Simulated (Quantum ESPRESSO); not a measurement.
# XANES of Ta₂N at the N K edge

Ta₂N (space group P3̄m1, No. 164); a = 3.113 Å and c = 4.870 Å. Nearest to the absorbing atom are six Ta at 2.18 Å. The N K edge was computed with PBE in Quantum ESPRESSO's XSpectra, from dipole transitions into the empty bands. One of the 12 atoms of the repeated cell carries a core hole, and the excited electron sits in the lowest empty state. The lines are broadened by a Lorentzian of 0.4 eV half width that widens to 1.75 eV at 25 eV.

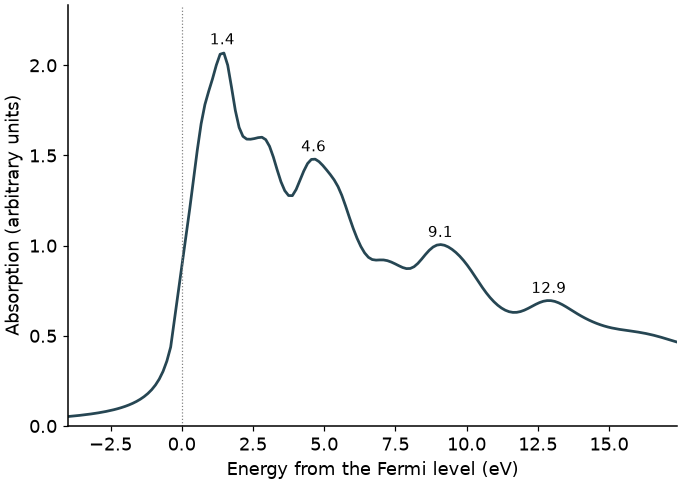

**At what energy does the absorption peak in the range shown?** 1.4 eV above the Fermi level.

**Which states does this edge probe?** The curve maps the empty p states around the N atom, as the electron comes from a 1s level.

With holes 5.8 Å apart the shape may not be converged with the size of the cell. Part of the fall towards the end of the range may be lost weight, since the method's partial waves grow incomplete there. Whether Ta₂N takes this structure at room conditions isn't tested here.

What the underlying runs cost (PBE, Ta2N, cutoff 46 Ry), all on 4 MPI ranks of Arm Neoverse V1, shared host:

| program | run | atoms | k-mesh | core hole | wall time |
| --- | --- | --- | --- | --- | --- |
| Quantum ESPRESSO's pw.x | SCF | 3 | 10×10×6 | – | 11 s |
| Quantum ESPRESSO's pw.x | SCF | 12 | 6×6×6 | XCH | 4.6 min |
| Quantum ESPRESSO's xspectra.x | absorption spectrum | 12 | 6×6×6 | XCH | 11 min |

Each time is that of one step. Some steps read the files of earlier runs, which need not all be listed here.

[This study's Quantum ESPRESSO runs used version 7.5.]
